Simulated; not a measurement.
# Band structure of MoSeS

MoSeS in the orthorhombic space group Amm2, a = 19.399 Å, b = 3.249 Å and c = 5.628 Å. The bands below were taken from an LDA calculation by the program (a plane-wave cutoff of 420 eV and 2 × 8 × 8 k-points). Dots are the computed points. Zero is the top of the valence band.

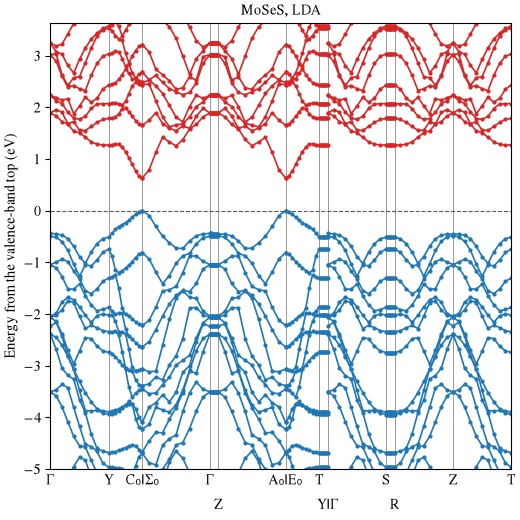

## Read from the plot

1. Where on the path is the highest filled state?
2. Where is the bottom of the conduction band?
3. Is the gap on this path direct, and how large is it?

## Answers

1. At C₀ and A₀.
2. At C₀ and A₀.
3. Direct, 0.63 eV.

Gaps from LDA tend to fall short of measured ones, often by a third or more. The run leaves out spin–orbit coupling, which splits some of these bands by up to a few tenths of an eV. The run says nothing on whether this crystal structure is the stable one.

Measured cost: 59 s on 4 threads of Intel Xeon Platinum 8175M at 2.50GHz (Skylake/Cascade Lake), shared host (SCF and bands, LDA, MoSeS, 6 atoms, k-mesh 2×8×8, cutoff 420 eV).
